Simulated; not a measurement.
# Formation energy and levels of the vacancy V_N in AlN (P6_3mc)

Aim: at which Fermi levels does V_N in AlN (P6_3mc) change its charge? The model is a cell of 72 host atoms with 1 N taken out.

Main program and level: unnamed code; place-levels on r2SCAN runs: charge-transition levels and formation energies with image-charge correction and potential alignment at the atomic sites; PAW set soft_1.

## (1) Starting point

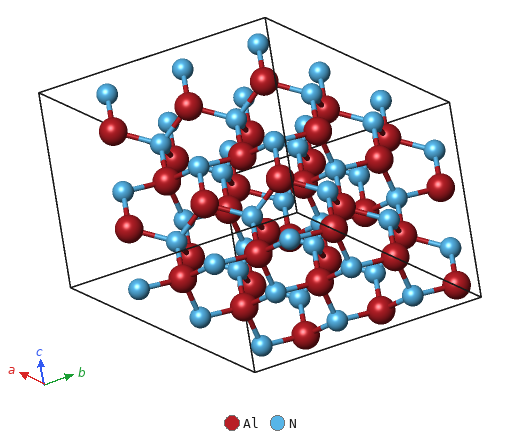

Start, viewed from a free direction; aluminium red, nitrogen blue. Some periodic images of atoms are drawn too.

The cell holds 71 atoms: 36 Al and 35 N. Its edges and angles: a = 9.040 Å, b = 9.040 Å, c = 9.658 Å, α = 90.0°, β = 90.0°, γ = 120.0°. It derives from AlN (space group P6_3mc). Nearest the centre at fractional (0.556, 0.444, 0.440): Al26 at 1.83 Å, Al57 at 1.83 Å, Al34 at 1.83 Å, Al33 at 1.84 Å, N63 at 2.98 Å, N32 at 2.98 Å, N39 at 2.98 Å, N28 at 2.98 Å.

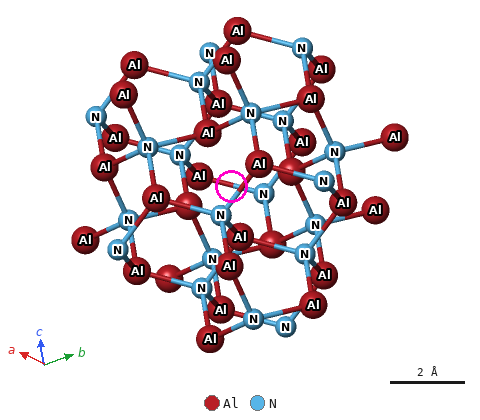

The atoms within 5 Å of the centre. A ring marks the centre wherever it is empty.

Coordinates:

```xyz
71
Lattice="9.0400 0.0000 0.0000 -4.5200 7.8289 0.0000 0.0000 0.0000 9.6578" Properties=species:S:1:pos:R:3 pbc="T T T"
Al    1.5067    0.8699    2.4106
Al    0.0000    1.7397    4.8250
N     1.5067    0.8699    4.2533
N     0.0000    1.7397    1.8388
Al    1.5067    0.8699    7.2395
Al    0.0000    1.7397    9.6539
N     1.5067    0.8699    9.0822
N     0.0000    1.7397    6.6677
Al    0.0000    3.4795    2.4106
Al   -1.5067    4.3494    4.8250
N     0.0000    3.4795    4.2533
N    -1.5067    4.3494    1.8388
Al    0.0000    3.4795    7.2395
Al   -1.5067    4.3494    9.6539
N     0.0000    3.4795    9.0822
N    -1.5067    4.3494    6.6677
Al   -1.5067    6.0891    2.4106
Al   -3.0133    6.9590    4.8250
N    -1.5067    6.0891    4.2533
N    -3.0133    6.9590    1.8388
Al   -1.5067    6.0891    7.2395
Al   -3.0133    6.9590    9.6539
N    -1.5067    6.0891    9.0822
N    -3.0133    6.9590    6.6677
Al    4.5200    0.8699    2.4106
Al    3.0133    1.7397    4.8250
N     4.5200    0.8699    4.2533
N     3.0133    1.7397    1.8388
Al    4.5200    0.8699    7.2395
Al    3.0133    1.7397    9.6539
N     4.5200    0.8699    9.0822
N     3.0133    1.7397    6.6677
Al    3.0133    3.4795    2.4106
Al    1.5067    4.3494    4.8250
N     1.5067    4.3494    1.8388
Al    3.0133    3.4795    7.2395
Al    1.5067    4.3494    9.6539
N     3.0133    3.4795    9.0822
N     1.5067    4.3494    6.6677
Al    1.5067    6.0891    2.4106
Al    0.0000    6.9590    4.8250
N     1.5067    6.0891    4.2533
N     0.0000    6.9590    1.8388
Al    1.5067    6.0891    7.2395
Al    0.0000    6.9590    9.6539
N     1.5067    6.0891    9.0822
N     0.0000    6.9590    6.6677
Al    7.5333    0.8699    2.4106
Al    6.0267    1.7397    4.8250
N     7.5333    0.8699    4.2533
N     6.0267    1.7397    1.8388
Al    7.5333    0.8699    7.2395
Al    6.0267    1.7397    9.6539
N     7.5333    0.8699    9.0822
N     6.0267    1.7397    6.6677
Al    6.0267    3.4795    2.4106
Al    4.5200    4.3494    4.8250
N     6.0267    3.4795    4.2533
N     4.5200    4.3494    1.8388
Al    6.0267    3.4795    7.2395
Al    4.5200    4.3494    9.6539
N     6.0267    3.4795    9.0822
N     4.5200    4.3494    6.6677
Al    4.5200    6.0891    2.4106
Al    3.0133    6.9590    4.8250
N     4.5200    6.0891    4.2533
N     3.0133    6.9590    1.8388
Al    4.5200    6.0891    7.2395
Al    3.0133    6.9590    9.6539
N     4.5200    6.0891    9.0822
N     3.0133    6.9590    6.6677
```

Screening for the image-charge correction: ε∞ = (4.49, 4.49, 4.72), ε0 = (8.15, 8.15, 9.65), computed on the host (DFPT, PBEsol, on the r2SCAN cell), and a cell off the functional's own equilibrium shifts the ionic part.

The relaxed host is scaled by −3.0 % along all axes; the dielectric constants are those of the unstrained host.

The cell's shortest repeat is 9.0 Å.

## (2) The runs of each charge state

A transition level is the Fermi level at which two charge states cost the same, so each charge needs its own total energy, at its own relaxed structure.

Each atom starts 0.05 Å or so off its site in a random direction: a symmetric start keeps its symmetry, and would miss off-centre moves and Jahn–Teller distortions. Forces are taken at one point at (¼, ¼, ¼). The cell holds 1 electron more than the neutral one, with a uniform background that keeps it neutral on the whole.

The sampling was tested on the host first: at the k-points planned (1x1x1 shifted 0.25 0.25 0.25) its energy lies -0.014 eV an atom from the dense-mesh value, under the bound of 0.02 eV set for this test; that bounds the host's error, not the defect's.

One of the inputs; charge, spin and start change from state to state.

qm1.relax/input.yaml reads:

```yaml
crystal:
  lattice:
    - [3.01332619, 3.0e-08, 0.0]
    - [-1.50666312, 2.60961702, 0.0]
    - [0.0, 0.0, 4.82889169]
  atoms:
    - { symbol: Al, position: [0.66666667, 0.33333333, 0.49920333] }
    - { symbol: Al, position: [0.33333333, 0.66666667, 0.99920333] }
    - { symbol: "N", position: [0.66666667, 0.33333333, 0.88079667] }
    - { symbol: "N", position: [0.33333333, 0.66666667, 0.38079667] }
  supercell: [3, 3, 2]
  defects: [{ vacancy: 34 }]
total_charge: -1
basis:
  ecutwfc: 500
  xc_grid: 2
hamiltonian:
  xc: r2scan
  pseudopotentials: { kind: paw, paw: { folder: soft_1 } }
kpoints:
  mp_grid: { grid: [1, 1, 1], shift: [0.25, 0.25, 0.25] }
scf:
  occupations: { method: fixed }
  max_iter: 100
output:
  forces: true
  charged_corrections: { epsilon: [4.49, 4.49, 4.72], static_epsilon: [8.15, 8.15, 9.65] }
relax:
  f_tol: 0.02
  max_steps: 80
  random_displacement: { amplitude: 0.05, seed: 5036 }
checkpoint:
  write: "../qm1.relax.run"
  compress: false
  write_wavefunctions: true
  write_every: 100000
```

Started as:

```console
dft run input.yaml --threads 4 --pin off --max-ram 7536MiB --backend cpu --events-out ev --progress --plain --runs-dir out
```

Defect states can disperse in a cell of this size, so the energy is taken again at a 2×2×2 shifted mesh, on the relaxed structure.

The run of this state that the levels use, under r2SCAN:

qm1.point/input.yaml reads:

```yaml
crystal:
  checkpoint: "../qm1.relax.run"
  host: checkpoint
total_charge: -1
basis:
  ecutwfc: 500
  xc_grid: 2
hamiltonian:
  xc: r2scan
  pseudopotentials: { kind: paw, paw: { folder: soft_1 } }
kpoints:
  mp_grid: { grid: [2, 2, 2], shift: [0.5, 0.5, 0.5] }
scf:
  occupations: { method: fermi_dirac, width: 0.01 }
  max_iter: 100
output:
  forces: true
  eigenvalues: true
  charged_corrections:
    epsilon: [4.49, 4.49, 4.72]
    static_epsilon: [8.15, 8.15, 9.65]
    defect_position: [0.555556, 0.444444, 0.440398]
  eigenstates: { localisation: true }
  populations: true
  band_densities: [{ bands: [v1, v1] }, { bands: [c1, c1] }]
  write_density: true
  write_potential: true
  volumetric_format: npy
checkpoint:
  read: "../qm1.relax.run"
  write: "../qm1.point.run"
  compress: false
  write_wavefunctions: false
  write_every: 100000
```

Relaxations under r2SCAN at one point at (¼, ¼, ¼); times on 4 threads of Arm Neoverse V2, shared host:

```csv
charge,moment (μB),occupations,outcome,steps,largest displacement against the far atoms (Å),time
−1,0,fixed,converged,13,0.23,2.1 min
0,1,fixed,converged,9,0.13,4.3 min
+1,0,fixed,converged,5,0.04,61 s
+2,1,fixed,converged,8,0.30,3.5 min
+3,0,fixed,converged,8,0.60,98 s
```

Single points under r2SCAN at a 2×2×2 shifted mesh; times on 4 threads of Arm Neoverse V2, shared host:

```csv
charge,moment (μB),occupations,outcome,time
−1,0,fermi-dirac,converged,69 s
0,1,fermi-dirac,converged,2.9 min
+1,0,fermi-dirac,converged,62 s
+2,1,fermi-dirac,converged,2.7 min
+3,0,fermi-dirac,converged,61 s
```

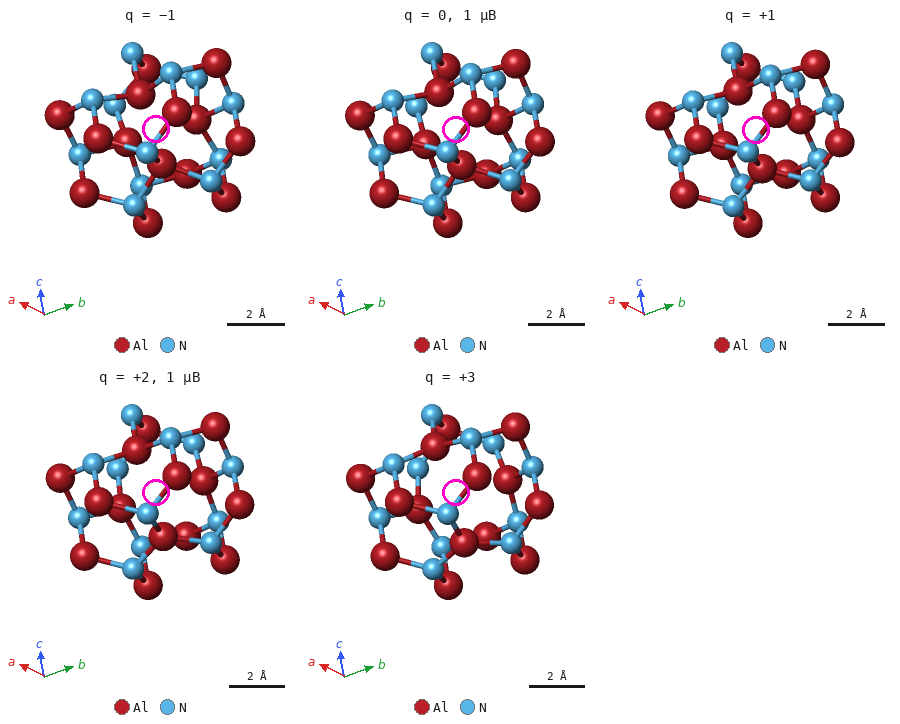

The structures near the centre after relaxation with r2SCAN, by charge. A ring marks the centre wherever it is empty.

Distances (Å) from the ideal centre to the nearest atoms after relaxation with r2SCAN:

```csv
charge,moment (μB),1.,2.,3.,4.,5.,6.
−1,0,Al 1.66,Al 1.68,Al 1.77,Al 1.80,N 2.85,N 2.90
0,1,Al 1.73,Al 1.75,Al 1.78,Al 1.78,N 2.89,N 2.91
+1,0,Al 1.82,Al 1.82,Al 1.83,Al 1.85,N 2.94,N 2.94
+2,1,Al 1.95,Al 1.95,Al 1.96,Al 2.13,N 2.96,N 2.96
+3,0,Al 2.13,Al 2.13,Al 2.13,Al 2.44,N 2.98,N 2.98
```

## (3) place-levels, r2SCAN

A charged cell interacts with its images and the background, and its potential has another zero than the host's. place-levels removes the first by a point-charge model, screened by the static dielectric constant since the ions have relaxed around the charge, and the second by comparing potentials at atoms far from the defect.

The host is a run of the defect-free crystal in the same cutoffs, grids and k-points, so that basis and sampling errors cancel in part in the differences. The host is run in a cell of 4 atoms on a matching mesh. Its band edges are searched through the zone by a band path, so the gap is smaller than, or equal to, that on the mesh. Chemical potentials are energies per atom of N (N2 molecule), run with the same functional and cutoff.

levels.point.yaml reads:

```yaml
host:
  run: host.point.run
states: [qm1.point.run, q0_M1.point.run, qp1.point.run, qp2_M1.point.run, qp3.point.run]
geometry_from:
  qm1.point.run: qm1.relax.run
  q0_M1.point.run: q0_M1.relax.run
  qp1.point.run: qp1.relax.run
  qp2_M1.point.run: qp2_M1.relax.run
  qp3.point.run: qp3.relax.run
  host.point.run: host.relax.run
chemical_potentials:
  "N":
    energy: -384.814403
    dataset: "<sha256 of the dataset>"
epsilon: [4.49, 4.49, 4.72]
static_epsilon: [8.15, 8.15, 9.65]
vertical:
  - { from: qm1.point.run, to: qm1.point_neutral.run }
  - { from: qp1.point.run, to: qp1.point_neutral.run }
  - { from: qp2_M1.point.run, to: qp2_M1.point_neutral.run }
  - { from: qp3.point.run, to: qp3.point_neutral.run }
```

Started as:

```console
dft place-levels levels.point.yaml -- --threads 4 --pin off --max-ram 7536MiB
```

Numbers of over 12 decimals in the logs are rounded to 6 here.

Output:

```text
[... repeated set-up lines and file paths are left out, and long positions are rounded to six places ...]
(+3/+2) 0.532 eV beneath the valence edge, in the valence band
(+2/+1) 0.173 eV beneath the valence edge, in the valence band
(+1/0) 3.688 eV above the valence edge, 2.046 eV under the conduction edge
(0/-1) 4.495 eV above the valence edge, 1.240 eV under the conduction edge
formation energy of charge +3: +3.341 eV with the Fermi level at the valence edge
formation energy of charge +2: +2.809 eV with the Fermi level at the valence edge
formation energy of charge +1: +2.636 eV with the Fermi level at the valence edge
formation energy of charge 0: +6.324 eV with the Fermi level at the valence edge
formation energy of charge -1: +10.819 eV with the Fermi level at the valence edge
vertical -1 to 0: no energy, since no alignment is typed
  the change from vertical[0].from (qm1.point.run) to vertical[0].to (qm1.point_neutral.run): by its potential at epsilon [4.49, 4.49, 4.72] it stands at 0.543 0.463 0.452, with an rms radius of about 2.1 Å (1.3 0.9 1.3 Å across the planes of the cell's [...]
vertical +1 to 0: no energy, since no alignment is typed
  the change from vertical[1].from (qp1.point.run) to vertical[1].to (qp1.point_neutral.run): by its potential at epsilon [4.49, 4.49, 4.72] it stands at 0.553 0.480 0.449, with an rms radius of about 1.9 Å (0.9 1.4 1.0 Å across the planes of the cell's [...]
vertical +2 to 0: no energy, since no alignment is typed
  the change from vertical[2].from (qp2_M1.point.run) to vertical[2].to (qp2_M1.point_neutral.run): by its potential at epsilon [4.49, 4.49, 4.72] it stands at 0.538 0.467 0.443, with an rms radius of about 2.1 Å (1.0 1.0 1.5 Å across the planes of the cell's [...]
vertical +3 to 0: no energy, since no alignment is typed
  the change from vertical[3].from (qp3.point.run) to vertical[3].to (qp3.point_neutral.run): by its potential at epsilon [4.49, 4.49, 4.72] it stands at 0.510 0.481 0.481, with an rms radius of about 2.1 Å (1.2 1.3 1.0 Å across the planes of the cell's [...]
  edges by r2scan, gap 5.735 eV; the host is sampled to repeats of 18.08 Å
  the defect's cells are sampled to repeats of 18.08 Å, like sampling
  charge +3: -33056.7901 eV with its correction of +1.807 eV, at epsilon [8.15, 8.15, 9.65], aligned at sites: -0.2105 eV, mean over 33 atomic sites at or beyond 4.52 Å from the host's site at [0.5554, 0.4446, 0.4405] by the defect at [0.5556, 0.4444, [...]
  charge +2: -33049.3929 eV with its correction of +0.783 eV, at epsilon [8.15, 8.15, 9.65], aligned at sites: -0.1502 eV, mean over 33 atomic sites at or beyond 4.52 Å from the host's site at [0.5554, 0.4446, 0.4405] by the defect at [0.5556, 0.4444, [...]
  charge +1: -33041.6363 eV with its correction of +0.151 eV, at epsilon [8.15, 8.15, 9.65], aligned at sites: -0.1195 eV, mean over 33 atomic sites at or beyond 4.52 Å from the host's site at [0.5554, 0.4446, 0.4405] by the defect at [0.5556, 0.4444, [...]
  charge 0: +0.000 eV for its dipole among its images, +0.000 omitted
  charge -1: -33017.5943 eV with its correction of +0.352 eV, at epsilon [8.15, 8.15, 9.65], aligned at sites: -0.0813 eV, mean over 33 atomic sites at or beyond 4.52 Å from the host's site at [0.5554, 0.4446, 0.4405] by the defect at [0.5556, 0.4444, [...]
  of states[4] (qp3.point.run): it parts from the run that its charge is read beside by 3 carriers, of which the mean alone is read, by its potential at epsilon [4.49, 4.49, 4.72], taken for that of held ions (one typed too small widens it): that is narrow, [...]
  of states[3] (qp2_M1.point.run): it parts from the run that its charge is read beside by 2 carriers, of which the mean alone is read, by its potential at epsilon [4.49, 4.49, 4.72], taken for that of held ions (one typed too small widens it): that is [...]
  of states[2] (qp1.point.run): it parts from the run at its places by a charge that spreads by about 1.4 Å along one vector (1.4 Å or more is wide), by its potential at epsilon [4.49, 4.49, 4.72], taken for that of held ions (one typed too small widens it), [...]
  of states[1] (q0_M1.point.run): its displacements don't fall off away from the defect: farther atoms stand 0.016 Å off the host's places. [...]
  of states[0] (qm1.point.run): its displacements don't fall off away from the defect: farther atoms stand 0.033 Å off the host's places. [...]
  of vertical[0].from (qm1.point.run): its displacements don't fall off away from the defect: farther atoms stand 0.033 Å off the host's places. [...]
  of vertical[0].to (qm1.point_neutral.run): its displacements don't fall off away from the defect: farther atoms stand 0.033 Å off the host's places. [...]
  of vertical[1].from (qp1.point.run): it parts from the run at its places by a charge that spreads by about 1.4 Å along one vector (1.4 Å or more is wide), by its potential at epsilon [4.49, 4.49, 4.72], taken for that of held ions (one typed too small [...]
  of vertical[1].to (qp1.point_neutral.run): stability_check_not_made
  of vertical[2].from (qp2_M1.point.run): stability_check_not_made; [...]
  of vertical[2].to (qp2_M1.point_neutral.run): stability_check_not_made
  of vertical[3].from (qp3.point.run): it parts from the run that its charge is read beside by 3 carriers, of which the mean alone is read, by its potential at epsilon [4.49, 4.49, 4.72], taken for that of held ions (one typed too small widens it): that is [...]
  of vertical[3].to (qp3.point_neutral.run): stability_check_not_made
```

The job ended after 0.54 s (4 threads of Arm Neoverse V2, shared host).

[end of part 1 of 2]

[Logs are printed without paths, hosts, clocks, repeated set-up lines and the standing remarks that a program may print on its own settings, such as how far it seeks lower states.]

[Hosts, paths, dates, database ids (printed as entryN), source tags and the programs' standing remarks are cut or masked in the printed files.]

[Where a table of states has a column of steps, it counts the stored structures, which are thinned; the runs took as many ionic steps or more.]

[A defect's name tells the site on which it was built; relaxed atoms can leave that site.]

[For some hosts the program warned that the k-mesh of the response run may be too coarse for force constants and the static dielectric constant; such warnings are not shown here.]
